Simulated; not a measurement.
# Run report: Hf$_{16}$O$_{32}$F, single-point calculation (part 1 of 2)

Hf$_{16}$O$_{32}$F (defect cell, 49 atoms in the cell), computed with DFT PBE, scalar-relativistic, plane waves, PAW, spin-polarised.

The structure derives from a Materials Project entry.

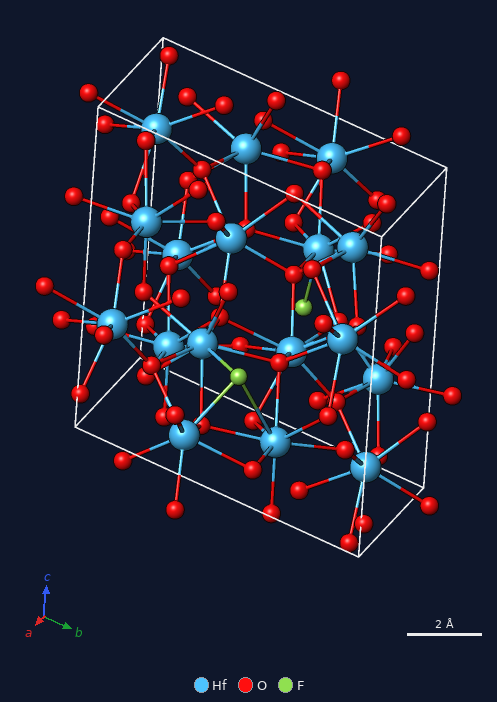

Fig. 1: The input geometry (ball-and-stick view of the cell of the calculation, seen slightly off an axis; bonded neighbours outside the cell are drawn too). An atom can appear more than once, as a periodic image.

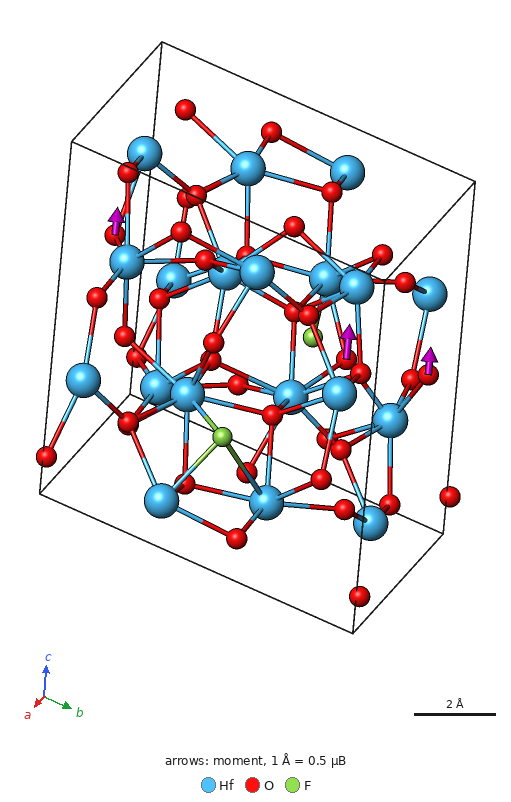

Fig. 2: Magnetic moments of the sites as pink arrows (ball-and-stick view of the cell of the calculation, seen slightly off an axis); small moments hardly show. The run is collinear, so the axis drawn is arbitrary. Site moments: O42 (0.45 μB); O23 (0.36 μB). They are counted near the atoms and needn't add up to the moment of the cell. Atoms are counted from 1 in the order of the input.

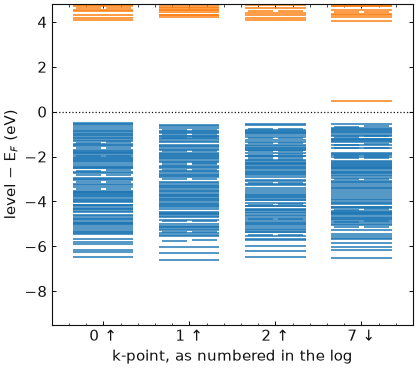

Fig. 3: Kohn–Sham levels near the Fermi level (dotted) at the few k-points that the log prints; levels within 0.02 eV of each other stand side by side. Among these points the highest filled and lowest empty levels are 0.97 eV apart; the gap on the full mesh, 0.93 eV, has an edge at a point that isn't printed.

These pictures come from the run below.

**The input**
```yaml
crystal:
  lattice:
    - [-5.219463, 5.004764, 5.032685]
    - [5.219463, -5.004764, 5.032685]
    - [5.219463, 5.004764, -5.032685]
  atoms:
    - { symbol: Hf, position: [0.2562624058, 0.1470382425, 0.150064495] }
    - { symbol: Hf, position: [0.752450165, 0.6370487942, 0.1576102657] }
    - { symbol: Hf, position: [0.761887585, 0.1441596451, 0.6479317961] }
    - { symbol: Hf, position: [0.2505887809, 0.6338900941, 0.6497864103] }
    - { symbol: Hf, position: [0.0012275085, 0.1031127447, 0.3634050386] }
    - { symbol: Hf, position: [0.4889298511, 0.6163127174, 0.3741369882] }
    - { symbol: Hf, position: [0.4961683522, 0.1016392077, 0.8637150887] }
    - { symbol: Hf, position: [0.0071963735, 0.6074823078, 0.8716639864] }
    - { symbol: Hf, position: [0.963191624, 0.3670293045, 0.115390989] }
    - { symbol: Hf, position: [0.4952531173, 0.8982864091, 0.1300433313] }
    - { symbol: Hf, position: [0.4885665953, 0.381757559, 0.6335354519] }
    - { symbol: Hf, position: [0.9821074294, 0.8878005239, 0.6309844728] }
    - { symbol: Hf, position: [0.7360295619, 0.3601457618, 0.3499701109] }
    - { symbol: Hf, position: [0.2394982063, 0.8667313677, 0.3366942796], spin: -0.01 }
    - { symbol: Hf, position: [0.2369582898, 0.3586241899, 0.8496667089] }
    - { symbol: Hf, position: [0.7356761488, 0.8494515507, 0.8492604429] }
    - { symbol: O, position: [0.2129851818, 0.3823783784, 0.2387092042], spin: 0.02 }
    - { symbol: O, position: [0.7248025793, 0.8712710423, 0.2232125253] }
    - { symbol: O, position: [0.7281998612, 0.3753849898, 0.7353880548], spin: 0.03 }
    - { symbol: O, position: [0.2155977634, 0.8669780284, 0.7217028333] }
    - { symbol: O, position: [0.9756946681, 0.0046359911, 0.1001627522] }
    - { symbol: O, position: [0.4656008893, 0.4971543502, 0.1059493842] }
    - { symbol: O, position: [0.4778536071, 0.0292341428, 0.5982053175], spin: 0.36 }
    - { symbol: O, position: [0.964414024, 0.4831931798, 0.6105122591] }
    - { symbol: O, position: [0.4704350579, 0.1207928108, 0.0945572481] }
    - { symbol: O, position: [0.9901924035, 0.6151061911, 0.1139396734] }
    - { symbol: O, position: [0.9711769235, 0.1142278467, 0.5939455011] }
    - { symbol: O, position: [0.4894721438, 0.6045271138, 0.6115446965] }
    - { symbol: O, position: [0.7086776544, 0.3701881046, 0.0924758333] }
    - { symbol: O, position: [0.220736434, 0.8831341844, 0.098825282] }
    - { symbol: O, position: [0.2175801309, 0.3744571023, 0.6016857058] }
    - { symbol: O, position: [0.7184732384, 0.88133832, 0.6116331064] }
    - { symbol: O, position: [0.2656153882, 0.1302299612, 0.3975224681], spin: 0.01 }
    - { symbol: O, position: [0.7594818224, 0.6325020421, 0.4058214692] }
    - { symbol: O, position: [0.7572129047, 0.1215091267, 0.8913251838] }
    - { symbol: O, position: [0.2705358511, 0.6309235768, 0.9001217591], spin: 0.01 }
    - { symbol: O, position: [0.5143567273, 0.3671099369, 0.3874924811] }
    - { symbol: O, position: [0.021125657, 0.865558949, 0.3902837069] }
    - { symbol: O, position: [0.019848924, 0.3660505844, 0.8942193053] }
    - { symbol: O, position: [0.5143011117, 0.8643579425, 0.883715488] }
    - { symbol: O, position: [0.6434297305, 0.1279761721, 0.3968951546] }
    - { symbol: O, position: [0.3246657709, 0.735543841, 0.4821066286], spin: 0.45 }
    - { symbol: O, position: [0.1417134623, 0.1260727201, 0.8971502718] }
    - { symbol: O, position: [0.6547134681, 0.6207589067, 0.906953941] }
    - { symbol: O, position: [0.8627137821, 0.2178513292, 0.2511795692] }
    - { symbol: O, position: [0.4056317764, 0.763945947, 0.2597208784] }
    - { symbol: O, position: [0.3858856033, 0.2442423035, 0.770161963], spin: 0.01 }
    - { symbol: O, position: [0.8975820052, 0.7501321147, 0.77505533] }
    - { symbol: F, position: [0.0160253465, 0.5492282372, 0.3837838276], spin: 0.02 }
magnetization:
  spin_polarized: true
basis:
  ecutwfc: 420
  fft_grid_basis: typed
kpoints:
  mp_grid: { grid: [2, 2, 2] }
hamiltonian:
  xc: pbe
  pseudopotentials: { kind: paw }
scf:
  occupations: { method: gaussian, width: 0.05 }
  n_extra_bands: 18
output:
  forces: true
  stress: false
  eigenvalues: true
  bader: false
  write_density: false
  volumetric_format: npy
  populations: true
  band_densities:
    - { e_range: [-1.07, -0.46] }
    - { e_range: [0.46, 1.07] }
    - { e_range: [0.44, 0.54] }
  dos:
    e_range: [-30, 8]
    de: 0.02
    method: { smearing: { sigma: 0.03, scheme: gaussian } }
    projected: { site_lists: { F: [F], Hf: [Hf], O: [O] } }
checkpoint:
  read: start.run
  write: ck
  compress: false
  write_wavefunctions: false
  write_every: 100000
```

Launch command:
```bash
dft run input.yaml --threads 4 --pin off --max-ram 10240MiB --backend cpu --events-out ev --progress --plain --runs-dir out
```

**The program's output**
```
Warning: the band count 326 (scf.n_extra_bands) hosts the net moment |M| = 0.9000 μB (N_el = 615) but caps the reachable moment at 2·n_bands − N_el = 37.0000 μB, below the 370 bands that the automatic rule leaves for it — a moment growing past the seed, or the majority channel's smearing tail, pins there with fewer empty majority states than that count leaves; raise or omit scf.n_extra_bands unless the cap is intended
Warning: checkpoint.read: spin seed differs: saved 215efe41c6ed…, current fb146af04c3e…; the loaded state replaces the seed-built initial guess (but the starting_ns of a DFT+U solve that opens without the state's occupation matrices), so the run may converge into the producing seed's basin, or, where the symmetry group that follows from this deck's starting moments and starting_ns does not hold the saved magnetisation, lose that magnetisation at its first build. Where atoms have moved since the state was saved, this difference can also decide whether moments are moved with them. A self-consistent run of this deck without the state starts from its starting moments and, under a DFT+U term, its starting_ns
scf.n_extra_bands = 18 over 308 filled bands (N_el = 615.0): the run solves 326 bands
Engine: dft, x86_64-unknown-linux-gnu
Pseudopotentials: kind: paw
Pseudopotential: Hf, paw, valence charge 26, recommended cutoff 420 eV (normal), Hf.paw
Pseudopotential: O, paw, valence charge 6, recommended cutoff 420 eV (normal), O.paw
Pseudopotential: F, paw, valence charge 7, recommended cutoff 420 eV (normal), F.paw
Functional definition: PBE
  parameter kappa = 0.804
  parameter beta = 0.06672455060314922
  exchange = pbe_x(kappa = kappa, mu = beta*pi^2/3)
  correlation = pbe_c(beta = beta)
Crystal: 49 atoms, lattice volume = 525.859 Å³
Basis set: ecut = 420 eV, 10293 PW (Γ), exchange–correlation on 120×120×120 points (8 copies of the dense FFT grid, shifted against one another)
Bands: 326, of which v1, the nominal top of the filled ones, is band 308 counted from 1 (307 counted from 0)
Symmetry: 1 space group operations
Space group: P1 (ITA 1), of the structure as read, at distance tolerance 8.1e-5 Å
Magnetic group: BNS 1.1 (UNI 1), of the structure as read, at distance tolerance 8.1e-5 Å
k-points: 8
Non-local potential: Hf, projectors of the file, l = 0: 3, l = 1: 2, l = 2: 2, l = 3: 3
Non-local potential: O, projectors of the file, l = 0: 2, l = 1: 2, l = 2: 1
Non-local potential: F, projectors of the file, l = 0: 2, l = 1: 2, l = 2: 1
PAW form: soft (Blöchl's): semilocal exchange-correlation on the pseudo side does not see the compensation charge
PAW one-centre angular grid: Hf, 590 points (default); XC on 64 Gauss nodes
PAW one-centre angular grid: O, 110 points (default); XC on 64 Gauss nodes
PAW one-centre angular grid: F, 110 points (default); XC on 64 Gauss nodes
Initial density: read from a saved state, or passed on in memory by an earlier SCF of this step, an earlier step, the calling program or the single point that the run made first
Stability of the state it starts from, as read at its close in the collinear treatment: not read negative (Ritz values of 1 − χ₀K, real part plus size of imaginary part, from 0.99 to 1.0, by its mixing steps under no symmetry); its run was given moments
Starting moments: Σ|m| = 0.92 μB on 9 of 49 sites; this step starts from the density that it was given
Initial wavefunctions: pseudopotential atomic-orbital guess
Functional: x = pbe(κ = 0.804, μ = 0.2195149727645171), c = pbe(β = 0.06672455060314922)
iter 1 solved again at ethr=3.88e-8 eV; its pass at ethr=3.10e-3 eV (dr2=2.38e-4 eV) is discarded
SCF iter   1: F=—  HF=-270590.050649 eV  |F-HF|=—  |Δ(HF+E_count)|=         —  Δρ=1.79e-6 (↑1.50e-6 ↓1.79e-6)  dr2=4.58e-8  dr2_m=8.59e-10  M=1.000 μB ∫|m|=1.112 μB  β_m=0.30  ethr=3.88e-8  ⟨swp⟩=4.0  Hψ=34451  notcnv=0
preconditioner: auto → Resta (q_TF=auto, 2.800 Å⁻¹)  ε∞=6.5  [insulator: Δε(μ)=0.934 eV  Ē_g=16.620 eV  σ=0.050 eV  W_gap=1.00  n_scr=196 (ndim 8)  ℏωp=39.1 eV  f_vac=0.029  D(μ)=0.00/eV (n_scr^D=0)  ε∞_Penn≈6.5]
spin=Collinear: Resta preconditioning applied to the charge; magnetization (m = ρ↑ − ρ↓) channel mixes plain (no charge-response kernel on spin).
SCF iter   2: F=—  HF=-270590.049971 eV  |F-HF|=—  |Δ(HF+E_count)|=   6.77e-4  Δρ=1.03e-6 (↑9.19e-7 ↓1.03e-6)  dr2=1.89e-8  dr2_m=2.93e-10  M=1.000 μB ∫|m|=1.112 μB  β_m=0.45  ethr=7.44e-12  ⟨swp⟩=8.4  Hψ=23974  notcnv=0
SCF iter   3: F=-270590.049971 eV  HF=-270590.049971 eV  |F-HF|=3.14e-9  |Δ(HF+E_count)|=   7.33e-9  Δρ=5.88e-7 (↑5.28e-7 ↓5.88e-7)  dr2=6.86e-9  dr2_m=1.02e-10  M=1.000 μB ∫|m|=1.112 μB  ethr=3.07e-12  ⟨swp⟩=1.0  Hψ=14305  notcnv=0
SCF 1 converged in 3 iterations: F = -270590.049971 eV  dr2 = 6.86e-9
  greatest PAW one-centre occupation: 0.999 electrons in one spin orbital (limit 2), on the Hf atom at site 6 (counted from 0), in its partial waves of l = 0
NSCF: frozen V_eff on 8 k-points
SCF converged after 3 iterations
Magnetization: 1.0000 μB (308.0000 up, 307.0000 down)
Absolute magnetization: 1.1154 μB (∫|ρ↑−ρ↓|, with the PAW one-centre terms)
Spin contamination: 0.0041 ħ² per cell (⟨S²⟩ above its minimum at these occupations)
Per-site moments (μB) at R_I (Å): [(0.0005317013263601445, 0.8299269237078232), (-5.5722335057224866e-6, 0.8265860455890779), (-0.0008931734948987669, 0.832462888677024), (0.00012029188522270271, 0.8614995563267491), (0.0001347453919422402, 0.8337898404826655), (-0.0013947107915655563, 0.8419877689010062), (-0.0006963688570067331, 0.8351600998027668), (0.001287909428975486, 0.8387419024124793), (-0.00038844493362086025, 0.8303274335415055), (-0.00018402440391786023, 0.8346321473791896), (-0.0005931252748949255, 0.8285377423988647), (-0.0002060708024091947, 0.8339857114587401), (0.0003507653604630868, 0.8472376455692027), (-0.006044974630472493, 0.8535483120683961), (0.0004545261168089881, 0.8321004256624929), (0.00020513818472015286, 0.8354586754137815), (0.020989341876003886, 0.8303274335415055), (0.00018500183592727495, 0.8346321473791896), (0.03132375827164595, 0.8285377423988647), (0.00013128817166748816, 0.8339857114587401), (0.002105574776610489, 0.8354586754137815), (0.0011726668021249534, 0.8321004256624929), (0.35747434076376483, 0.8535483120683961), (0.0009453897371399853, 0.8472376455692027), (0.0006687316164484089, 0.8618209603919207), (0.0036834698549751453, 0.8741848599267495), (0.0016586106099325424, 0.8736651684696694), (0.0040809253797140475, 0.8358981641250309), (0.0012809522833269222, 0.866696690324413), (0.0014172164392467063, 0.8644242720879427), (0.00018545383741258798, 0.8614995563267491), (0.002677246026650295, 0.8717949454414531), (0.006221588319359903, 0.8677510265199601), (0.001553875392340429, 0.861059982296456), (8.175102925081035e-5, 0.8307579633972713), (0.007243434574346878, 0.8888526095996013), (0.0003710873897245648, 0.8703220435896718), (0.00014200736238967427, 0.8806312543663943), (0.0008997198882498865, 0.8673386929968426), (0.0005589775420035159, 0.8738067353672135), (0.0029718226703611995, 0.832462888677024), (0.4491703397075807, 0.8596854961315192), (0.0015358357945919965, 0.8299269237078232), (0.0010465252664336939, 0.8265860455890779), (0.000909970211759276, 0.8337898404826655), (0.002729511401485465, 0.8378900332323516), (0.014461794422189058, 0.8351600998027668), (0.0017311016102416112, 0.8387419024124793), (0.01731335090156001, 0.9010660305908241)]
Free energy (F): -270590.049971 eV
Harris-Foulkes:  -270590.049971 eV  (|F-HF|=3.14e-9)
Internal energy: -270590.049971 eV  (E = F + TS)
E sigma→0 (E₀):  -270590.049971 eV
Fermi energy:    15.860268 eV
--- Per-component energies (eV) ---
  E_band       = 841.319132
  E_kinetic    = 12600.832199
  E_local      = -92995.809168  (includes V_loc(G=0)·N_el)
  E_nonlocal   = -18271.124391
  E_hartree    = 42662.776548
  E_xc         = -7255.807930
  E_vxc        = -7394.824801  (∫ρ·V_xc dr)
  E_paw        = -116103.389836  (= ΣΔE_a)
  E_vpaw       = 21576.608103  (= ΣTr[D̂ρ^β])
  E_aug_tail   = 0.081522  (compensation charges beyond the density's cutoff)
  E_ewald      = -91227.608915
  E_smearing   = -0.000000  (= −TS)
  E_closure    = -0.000000  (closes the sum)
  Σ components = -270590.049971   (vs F -270590.049971, Δ=0.00e0)
```

Run time: the run behind this (49 atoms in its input, 3 SCF iterations) took 2.1 min of wall time on 4 threads of Intel Xeon 6975P-C (Granite Rapids), with a peak memory of 5.2 GiB. The machine was shared with other jobs. The program was a development build.
